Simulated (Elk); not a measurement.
# Optical response of BeSe

BeSe in the cubic space group F4̄3m, a = 5.070 Å. Elk computed the response with PBE, from independent transitions between the bands, on a mesh of 14 × 14 × 14 k-points, with Lorentzian lines of 0.30 eV full width, widened afterwards by a Gaussian of 0.46 eV to dampen the ripples of the k-mesh.

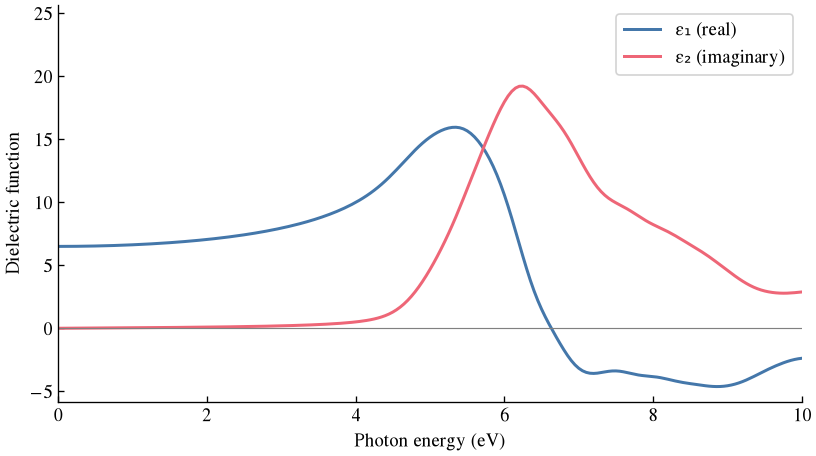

With the ions held still, the dielectric constant at zero frequency is 6.49; its root, 2.55, is the refractive index between the lattice vibrations and the gap. ε₂ is largest at 6.2 eV, where it reaches 19.2. ε₁ turns negative at 6.6 eV. The smallest vertical gap on the mesh is 4.70 eV.

Weak waves in the curves can still stem from the k-mesh. Excitons are missing, so measured absorption is stronger near its onset. Local fields are left out too. The smallest gap of all, 2.53 eV on the mesh, is indirect; the weak absorption that sets in there needs phonons and is missing here. PBE as a rule gives too small gaps, so direct absorption probably starts at a higher energy in the real crystal.

Measured cost of this study's runs, whether or not they are used above (Elk, PBE, LAPW, BeSe, 2 atoms, k-mesh 14×14×14), all on 4 threads of Arm Neoverse N1, shared host:

| run | wall time |
| --- | --- |
| SCF | 28 s |
| independent-particle spectrum | 4.6 s |

Each time is that of one step. Some steps read the files of earlier runs, which need not all be listed here.
